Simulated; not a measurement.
# Single-point calculation, with input and output: Al₅Cu₃

The run: single-point calculation of Al₅Cu₃ (slab, 16 atoms in the cell). Method and program: DFT r2SCAN, scalar-relativistic, plane waves, PAW, no spin polarisation.

The structure derives from a Materials Project entry. It belongs to a series of runs on one base structure; here: repeats removed: -2. Figures and captions count atoms from 1; the log counts them from 0 in places.

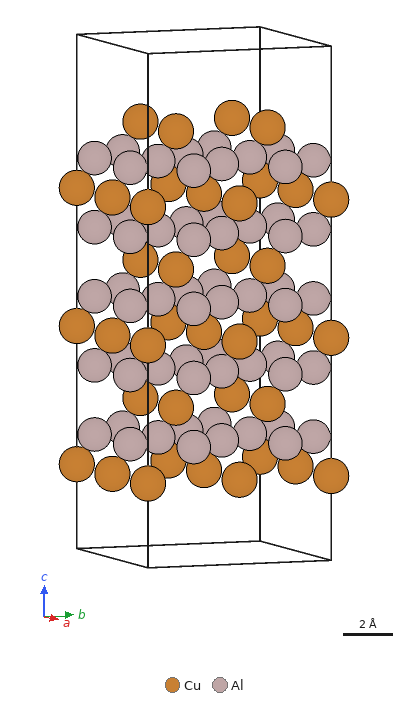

The input geometry (spheres-only view of the 2 × 2 repeat of the cell, with the vacuum cut short, seen slightly off an axis). An atom can appear more than once, as a periodic image.

Input file:
```yaml
crystal:
  lattice:
    - [4.0547150342, 0.0, 0.0]
    - [0.0, 4.0547150342, 0.0]
    - [0.0, 0.0, 29.3349375743]
  atoms:
    - { symbol: Cu, position: [0.0, 0.0, 0.2556678357] }
    - { symbol: Al, position: [0.0, 0.5, 0.3045342686] }
    - { symbol: Al, position: [0.5, 0.0, 0.3045342686] }
    - { symbol: Cu, position: [0.5, 0.5, 0.3534007014] }
    - { symbol: Al, position: [0.5, 0.0, 0.4022671343] }
    - { symbol: Al, position: [0.0, 0.5, 0.4022671343] }
    - { symbol: Cu, position: [0.0, 0.0, 0.4511335671] }
    - { symbol: Al, position: [0.0, 0.5, 0.5] }
    - { symbol: Al, position: [0.5, 0.0, 0.5] }
    - { symbol: Cu, position: [0.5, 0.5, 0.5488664329] }
    - { symbol: Al, position: [0.5, 0.0, 0.5977328657] }
    - { symbol: Al, position: [0.0, 0.5, 0.5977328657] }
    - { symbol: Cu, position: [0.0, 0.0, 0.6465992986] }
    - { symbol: Al, position: [0.0, 0.5, 0.6954657314] }
    - { symbol: Al, position: [0.5, 0.0, 0.6954657314] }
    - { symbol: Cu, position: [0.5, 0.5, 0.7443321643] }
basis:
  ecutwfc: 500
kpoints:
  mp_grid: { grid: [9, 9, 1] }
hamiltonian:
  xc: r2scan
scf:
  occupations: { method: gaussian, width: 0.1 }
output:
  forces: true
  stress: true
  eigenvalues: true
efield:
  axis: 3
  dipole_correction: true
  ramp_width: 0.04
```

Run as:
```bash
dft run input.yaml --threads 2 --pin off --max-ram 5120MiB --backend cpu --events-out ev --progress --plain --runs-dir out
```

What the program printed:
```
Engine: dft, x86_64-unknown-linux-gnu
Pseudopotentials: kind: paw
Pseudopotential: Cu, paw, valence charge 19, recommended cutoff 500 eV (meta_gga), Cu.paw
Pseudopotential: Al, paw, valence charge 3, recommended cutoff 500 eV (meta_gga), Al.paw
Functional definition: r2SCAN
  parameter k0 = 0.174
  parameter k1 = 0.065
  parameter a1 = 4.9479
  exchange = r2scan_x(k0 = k0, k1 = k1, a1 = a1)
  correlation = r2scan_c
Crystal: 16 atoms, lattice volume = 482.287 Å³
Basis set: ecut = 500 eV, 12323 PW (Γ), exchange–correlation on 120×120×864 points (64 copies of the dense FFT grid, shifted against one another)
Bands: 88, of which v1, the nominal top of the filled ones, is band 72 counted from 1 (71 counted from 0)
Symmetry: 8 space group operations
k-points: 15 of 81
Non-local potential: Cu, projectors of the file, l = 0: 3, l = 1: 2, l = 2: 3, l = 3: 1
Non-local potential: Al, projectors of the file, l = 0: 2, l = 1: 2, l = 2: 1
PAW form: soft (Blöchl's): semilocal exchange-correlation on the pseudo side does not see the compensation charge
PAW frozen core: Cu, regenerated for the run's functional (the file was generated under x = pbe(κ = 0.804, μ = 0.2195149727645171), c = pbe(β = 0.06672455060314922))
PAW frozen core: Al, regenerated for the run's functional (the file was generated under x = pbe(κ = 0.804, μ = 0.2195149727645171), c = pbe(β = 0.06672455060314922))
PAW one-centre angular grid: Cu, 590 points (default); XC on 160 Gauss nodes
PAW one-centre angular grid: Al, 302 points (default); XC on 160 Gauss nodes
Initial density: superposition of atomic densities (neutral atoms: chi_scale 0, normalization atom), corrected by the library's trained network
Initial wavefunctions: pseudopotential atomic-orbital guess
Functional: x = r2scan, c = r2scan; τ floored in thin density (d = 2e-4 eV/Å³)
SCF iter   1: F=—  HF=-45191.071833 eV  |F-HF|=—  |Δ(HF+E_count)|=         —  Δρ=1.81e-2  dr2=1.24e0  dr2_τ=5.65e-2  ethr=1.77e-3  p=0.000 e·Å  D=1.74e-13 V/Å  ΔV_dip=-0.00 eV  dr2_dipole=9.95e-8  V_vac-E_F(+/−)=4.27/4.27 eV  ⟨swp⟩=9.1  Hψ=6159  notcnv=0  defer=6
efield: sawtooth ramp at fractional position 0.9800 (placed from the atoms, in the widest stretch of the axis that holds none; the zero of the levels goes with the place), width 0.0400; the density the first Hamiltonian is built on has a dipole p = 0.000 e·Å; the dipole correction subtracts the counter field D = 1.74e-13 V/Å, which shifts the + side's vacuum level by -0.00 eV against the − side's; the planar-averaged density in the ramp window peaks in size at 2.3e-5 e/Å³
preconditioner: auto → LDOS  [metal: Δε(μ)=0.025 eV  Ē_g=7.167 eV  σ=0.100 eV  W_gap=0.14  n_scr=92 (ndim 8)  ℏωp=16.6 eV  f_vac=0.432  D(μ)=5.37/eV (n_scr^D=12)  β→1.0]
SCF iter   2: F=—  HF=-45192.395380 eV  |F-HF|=—  |Δ(HF+E_count)|=    1.32e0  Δρ=5.15e-2  dr2=7.85e0  dr2_τ=3.26e-2  ethr=8.61e-4  p=-0.001 e·Å  D=-2.99e-4 V/Å  ΔV_dip=0.01 eV  dr2_dipole=1.24e-6  V_vac-E_F(+/−)=3.72/3.71 eV  ⟨swp⟩=3.0  Hψ=2816  notcnv=0  defer=136  recentre
SCF iter   3: F=—  HF=-45191.093895 eV  |F-HF|=—  |Δ(HF+E_count)|=    1.30e0  Δρ=7.95e-3  dr2=2.44e-1  dr2_τ=1.45e-3  ethr=8.61e-4  p=-0.000 e·Å  D=-2.56e-5 V/Å  ΔV_dip=0.00 eV  dr2_dipole=2.08e-7  V_vac-E_F(+/−)=4.01/4.01 eV  ⟨swp⟩=2.5  Hψ=2735  notcnv=0  defer=136
SCF iter   4: F=—  HF=-45191.054446 eV  |F-HF|=—  |Δ(HF+E_count)|=   3.94e-2  Δρ=2.56e-3  dr2=2.24e-2  dr2_τ=1.01e-4  ethr=1.69e-4  p=0.000 e·Å  D=2.61e-5 V/Å  ΔV_dip=-0.00 eV  dr2_dipole=4.47e-8  V_vac-E_F(+/−)=3.93/3.93 eV  ⟨swp⟩=2.0  Hψ=2179  notcnv=0  defer=136
SCF iter   5: F=—  HF=-45191.050336 eV  |F-HF|=—  |Δ(HF+E_count)|=   4.11e-3  Δρ=4.30e-4  dr2=1.72e-3  dr2_τ=2.23e-5  ethr=1.56e-5  p=-0.000 e·Å  D=-2.74e-6 V/Å  ΔV_dip=0.00 eV  dr2_dipole=3.06e-7  V_vac-E_F(+/−)=3.89/3.89 eV  ⟨swp⟩=2.1  Hψ=1826  notcnv=0  defer=136
SCF iter   6: F=—  HF=-45191.050786 eV  |F-HF|=—  |Δ(HF+E_count)|=   4.49e-4  Δρ=2.37e-4  dr2=2.10e-4  dr2_τ=2.73e-6  ethr=1.20e-6  p=-0.000 e·Å  D=-3.64e-6 V/Å  ΔV_dip=0.00 eV  dr2_dipole=9.80e-8  V_vac-E_F(+/−)=3.90/3.90 eV  ⟨swp⟩=2.0  Hψ=1891  notcnv=0  defer=136
SCF iter   7: F=—  HF=-45191.050881 eV  |F-HF|=—  |Δ(HF+E_count)|=   9.53e-5  Δρ=1.63e-4  dr2=1.02e-4  dr2_τ=6.61e-7  ethr=1.46e-7  p=0.000 e·Å  D=6.37e-6 V/Å  ΔV_dip=-0.00 eV  dr2_dipole=1.42e-8  V_vac-E_F(+/−)=3.90/3.90 eV  ⟨swp⟩=2.1  Hψ=2073  notcnv=0  defer=136
SCF iter   8: F=—  HF=-45191.050887 eV  |F-HF|=—  |Δ(HF+E_count)|=   6.03e-6  Δρ=7.28e-5  dr2=2.98e-5  dr2_τ=9.93e-8  ethr=7.11e-8  p=0.000 e·Å  D=2.01e-6 V/Å  ΔV_dip=-0.00 eV  dr2_dipole=9.82e-10  V_vac-E_F(+/−)=3.89/3.89 eV  ⟨swp⟩=2.3  Hψ=2023  notcnv=0  defer=136
SCF iter   9: F=—  HF=-45191.050964 eV  |F-HF|=—  |Δ(HF+E_count)|=   7.77e-5  Δρ=2.81e-5  dr2=2.96e-6  dr2_τ=1.11e-8  ethr=2.07e-8  p=-0.000 e·Å  D=-4.91e-6 V/Å  ΔV_dip=0.00 eV  dr2_dipole=1.57e-8  V_vac-E_F(+/−)=3.89/3.89 eV  ⟨swp⟩=2.1  Hψ=1767  notcnv=0  defer=136
SCF iter  10: F=—  HF=-45191.050964 eV  |F-HF|=—  |Δ(HF+E_count)|=   2.67e-7  Δρ=1.65e-5  dr2=8.73e-7  dr2_τ=4.19e-9  ethr=2.05e-9  p=0.000 e·Å  D=4.90e-6 V/Å  ΔV_dip=-0.00 eV  dr2_dipole=1.06e-8  V_vac-E_F(+/−)=3.89/3.89 eV  ⟨swp⟩=2.5  Hψ=2249  notcnv=0  defer=136
SCF iter  11: F=-45191.050964 eV  HF=-45191.050964 eV  |F-HF|=3.13e-8  |Δ(HF+E_count)|=   9.36e-8  Δρ=2.64e-6  dr2=2.93e-8  dr2_τ=3.80e-10  ethr=6.94e-11  p=0.000 e·Å  D=6.60e-7 V/Å  ΔV_dip=-0.00 eV  dr2_dipole=1.27e-9  V_vac-E_F(+/−)=3.89/3.89 eV  ⟨swp⟩=14.9  Hψ=7217  notcnv=0
SCF 1 converged in 11 iterations: F = -45191.050964 eV  dr2 = 2.93e-8
  greatest PAW one-centre occupation: 1.000 electrons in one spin orbital (limit 2), on the Cu atom at site 15 (counted from 0), in its partial waves of l = 0
```

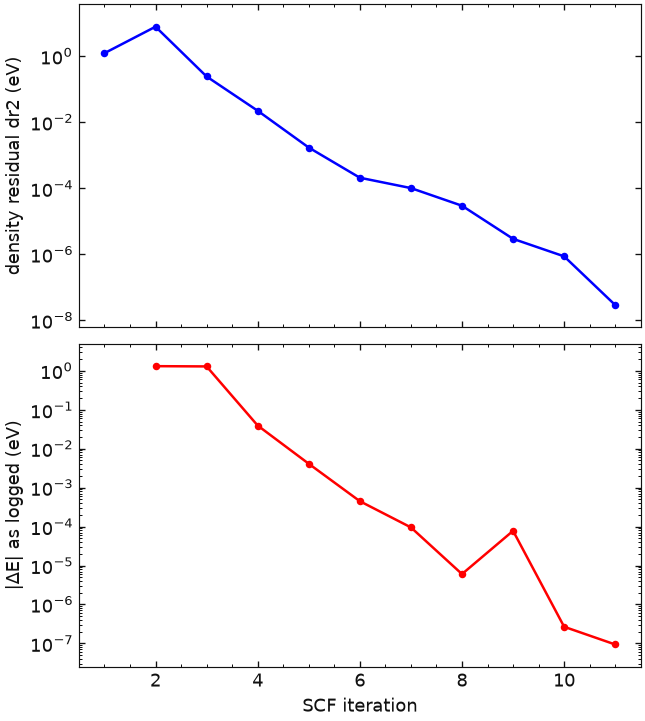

Convergence of the self-consistent field: density residual dr2 and size of the energy change against the SCF iteration. The residual comes down, with one marked jump up, by a factor of about 6, at step 2.

```
SCF converged after 11 iterations
Free energy (F): -45191.050964 eV
Harris-Foulkes:  -45191.050964 eV  (|F-HF|=3.13e-8)
Internal energy: -45191.024268 eV  (E = F + TS)
E sigma→0 (E₀):  -45191.037616 eV
Entropy (-TS):   -0.026696 eV (-1.668 meV/atom)
Fermi energy:    3.071573 eV
Dipole field:    D = 0.000032 V/Å  (p = 0.000084 e·Å, saw-weighted, corrected)
Work function:   Φ+ = 3.8935 eV   Φ− = 3.8944 eV
Levels:          The Fermi level and band energies are counted from a zero that moves with the ramp; work functions are not
--- Per-component energies (eV) ---
  E_band       = -3988.929499
  E_kinetic    = 2027.463284
  E_local      = -143364.293508  (includes V_loc(G=0)·N_el)
  E_nonlocal   = 2435.071023
  E_hartree    = 69419.708552
  E_xc         = -869.941412
  E_vxc        = -1063.784328  (∫ρ·V_xc dr)
  E_paw        = -14773.412218  (= ΣΔE_a)
  E_vpaw       = -2932.301108  (= ΣTr[D̂ρ^β])
  E_aug_tail   = 0.000882  (compensation charges beyond the density's cutoff)
  E_vtau       = 69.517109  (kinetic-family band-sum trace: ∫τ·v_τ [+ j·A + Jᵃ·Aᵃ] dr)
  E_efield     = 0.000000  (sawtooth field / dipole correction)
  E_vefield    = 0.000000  (∫n·V_field dr)
  E_ewald      = 39936.786857
  E_core_change = -2.407728  (= ΣΔE_core)
  E_smearing   = -0.026696  (= −TS)
  E_closure    = -0.000000  (closes the sum)
  Σ components = -45191.050964   (vs F -45191.050964, Δ=0.00e0)
--- Forces (eV/Å), atoms counted from 1 ---
  atom   1  Cu     0.00000000     0.00000000     0.53987020
  atom   2  Al    -0.00000000     0.00000000    -0.23542559
  atom   3  Al    -0.00000000     0.00000000    -0.23542559
  atom   4  Cu    -0.00000000     0.00000000    -0.05978977
  atom   5  Al     0.00000000     0.00000000     0.00261891
  atom   6  Al     0.00000000     0.00000000     0.00261891
  atom   7  Cu     0.00000000     0.00000000    -0.12443689
  atom   8  Al    -0.00000000     0.00000000     0.00000054
  atom   9  Al     0.00000000     0.00000000     0.00000054
  atom  10  Cu    -0.00000000     0.00000000     0.12443855
  atom  11  Al    -0.00000000     0.00000000    -0.00261773
  atom  12  Al    -0.00000000     0.00000000    -0.00261773
  atom  13  Cu     0.00000000     0.00000000     0.05978145
  atom  14  Al     0.00000000     0.00000000     0.23542943
  atom  15  Al    -0.00000000     0.00000000     0.23542943
  atom  16  Cu     0.00000000     0.00000000    -0.53993646
  max |Σ_I F_I| component: 6.18e-5 eV/Å
--- Stress (GPa, compression-positive) ---
       -0.469968       0.000000       0.000000
        0.000000      -0.469968       0.000000
       -0.000000       0.000000      -0.497833
  P = ⅓ Tr σ = -0.4793 GPa (-4.793 kbar)
--- Band table (eV; the first three rows and the last of 15) ---
  k-point 0: bands = ["-114.6486", "-114.6486", "-114.6341", "-114.6341", "-113.6116", "-113.6115", "-70.4472", "-70.4472", "-70.4472", "-70.4472", "-70.4234", "-70.4234", "-70.4233", "-70.4233", "-70.4217", "-70.4216", "-70.4207", "-70.4207", "-69.4635", "-69.4634", "-69.4323", "-69.4323", "-69.4322", "-69.4322", "-7.5526", "-7.1130", "-6.3603", "-5.3399", "-4.1235", "-2.5936", "-2.1327", "-2.0085", "-1.8269", "-1.6614", "-1.5810", "-1.5676", "-1.5676", "-1.4850", "-1.4850", "-1.3351", "-1.3351", "-1.2153", "-1.1467", "-1.1467", "-1.0651", "-1.0123", "-0.9820", "-0.9239", "-0.8666", "-0.7526", "-0.4791", "-0.4791", "-0.4589", "-0.3558", "-0.3558", "-0.3453", "-0.3453", "-0.1849", "0.0528", "0.0528", "0.1366", "1.2240", "1.2240", "1.3916", "1.8549", "1.8549", "2.7622", "2.7622", "2.9906", "3.8254", "3.9010", "3.9010", "4.1145", "4.3433", "4.6511", "5.0313", "5.1982", "5.2596", "5.2596", "5.4442", "5.4753", "5.8348", "6.1829", "6.7071", "6.7071", "6.8893", "7.0030", "7.4067"]
  k-point 1: bands = ["-114.6486", "-114.6486", "-114.6341", "-114.6341", "-113.6116", "-113.6115", "-70.4472", "-70.4472", "-70.4472", "-70.4472", "-70.4234", "-70.4234", "-70.4233", "-70.4233", "-70.4217", "-70.4216", "-70.4207", "-70.4207", "-69.4635", "-69.4634", "-69.4323", "-69.4323", "-69.4323", "-69.4322", "-7.4357", "-6.9976", "-6.2480", "-5.2333", "-4.0292", "-2.5100", "-2.1923", "-2.0616", "-1.8651", "-1.6828", "-1.5993", "-1.5737", "-1.5506", "-1.4837", "-1.4768", "-1.3792", "-1.3400", "-1.1652", "-1.1620", "-1.1040", "-1.0548", "-1.0231", "-0.9941", "-0.9341", "-0.8989", "-0.8649", "-0.5938", "-0.5139", "-0.4120", "-0.3476", "-0.3377", "-0.3322", "-0.3319", "-0.1958", "0.0399", "0.0401", "0.0929", "0.6054", "1.1919", "1.3055", "1.3594", "1.9658", "2.0884", "2.6266", "2.8563", "3.3509", "3.9298", "3.9818", "4.2313", "4.5112", "4.5676", "5.0776", "5.3122", "5.3325", "5.6783", "5.7052", "6.0675", "6.1669", "6.3972", "6.6840", "6.7177", "7.1458", "7.4559", "7.7425"]
  k-point 2: bands = ["-114.6486", "-114.6486", "-114.6341", "-114.6341", "-113.6116", "-113.6115", "-70.4473", "-70.4473", "-70.4472", "-70.4472", "-70.4234", "-70.4234", "-70.4234", "-70.4233", "-70.4216", "-70.4216", "-70.4207", "-70.4207", "-69.4635", "-69.4634", "-69.4324", "-69.4323", "-69.4323", "-69.4322", "-7.0870", "-6.6543", "-5.9157", "-4.9223", "-3.7621", "-2.6820", "-2.3618", "-2.1969", "-2.0356", "-1.8077", "-1.7030", "-1.5446", "-1.5045", "-1.4762", "-1.4569", "-1.4269", "-1.3537", "-1.2105", "-1.2057", "-1.0641", "-1.0500", "-1.0374", "-1.0279", "-1.0232", "-0.9581", "-0.9483", "-0.9126", "-0.6041", "-0.3668", "-0.3402", "-0.3031", "-0.3027", "-0.2617", "-0.2133", "-0.0850", "0.0078", "0.0080", "0.0370", "0.5694", "0.6725", "1.4204", "1.7450", "1.9349", "2.2883", "2.5881", "3.1249", "3.4014", "3.8578", "4.1978", "4.4892", "4.6712", "5.0433", "5.3763", "5.5200", "5.5893", "5.9248", "6.3532", "6.9359", "7.4367", "7.4831", "7.5361", "7.5634", "7.8475", "7.8575"]
  k-point 14: bands = ["-114.6486", "-114.6486", "-114.6341", "-114.6341", "-113.6116", "-113.6115", "-70.4473", "-70.4473", "-70.4473", "-70.4473", "-70.4235", "-70.4235", "-70.4234", "-70.4234", "-70.4216", "-70.4216", "-70.4207", "-70.4207", "-69.4635", "-69.4634", "-69.4324", "-69.4324", "-69.4323", "-69.4323", "-3.9613", "-3.6102", "-3.1887", "-3.0862", "-2.9287", "-2.9124", "-2.5338", "-2.4876", "-2.4787", "-2.2682", "-2.2471", "-2.2174", "-2.1528", "-2.0058", "-1.8993", "-1.6704", "-1.2529", "-1.2208", "-1.0908", "-1.0889", "-1.0700", "-1.0375", "-1.0135", "-0.9405", "-0.9088", "-0.8882", "-0.8062", "-0.7988", "-0.6876", "-0.6704", "-0.5548", "-0.5500", "-0.4335", "-0.3035", "-0.2974", "-0.1827", "0.0035", "0.0061", "0.0063", "0.0356", "0.1361", "0.1649", "0.4067", "0.4854", "0.7677", "0.8940", "0.9336", "1.1225", "1.9280", "2.1067", "2.1639", "2.1771", "4.3524", "4.8156", "4.8349", "5.0218", "5.7073", "6.0161", "6.3511", "6.5344", "7.2640", "7.5060", "7.8038", "8.3315"]
```

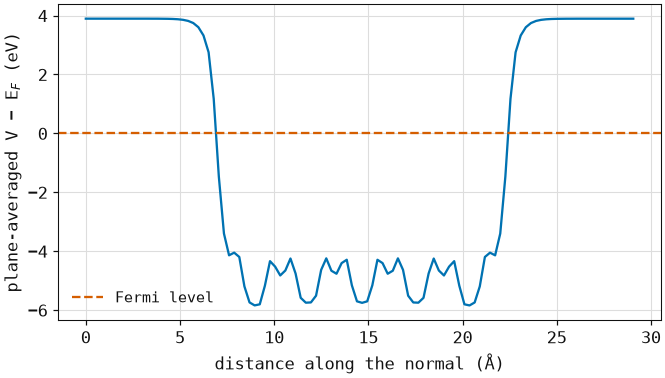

Plane average of the electrostatic potential energy of an electron across the cell, from the Fermi level. The vacuum level lies 3.89 eV above the Fermi level.

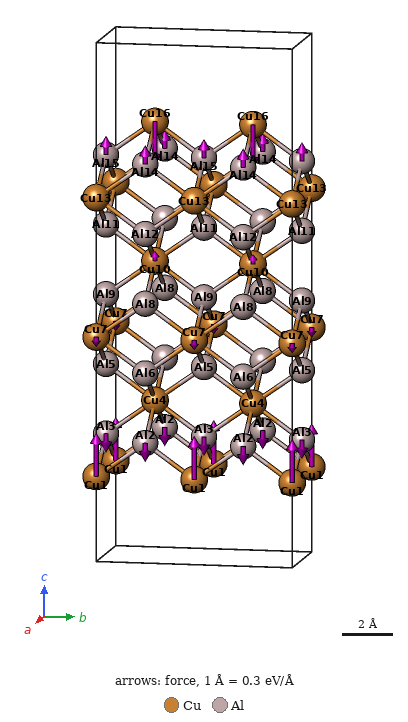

Forces on the atoms as pink arrows (ball-and-stick view of the 1 × 2 repeat of the cell, with the vacuum cut short, seen slightly off an axis; atoms are numbered from 1 in the order of the input); the smallest are left out. The largest act on Cu1, Cu16 (0.54 eV/Å); Al2, Al3, Al14, Al15 (0.24 eV/Å). The geometry is not a stationary point of this energy.

Summary:

| quantity | value |
| --- | --- |
| outcome | converged |
| electrons treated | 144 |
| free energy | −45191.0510 eV |
| work function, top face | 3.89 eV |
| work function, bottom face | 3.89 eV |
| Fermi energy | 3.072 eV |
| gap on the k-point mesh | none (metallic) |
| work function (upper face) | 3.89 eV |
| largest force (length of the vector) | 0.540 eV/Å |
| hardware | 2 threads of Intel Xeon (Sapphire Rapids), 64 GiB of memory available, shared host |
| wall time | 65 s (CPU time 2.1 min) |
| peak memory | 1.8 GiB |
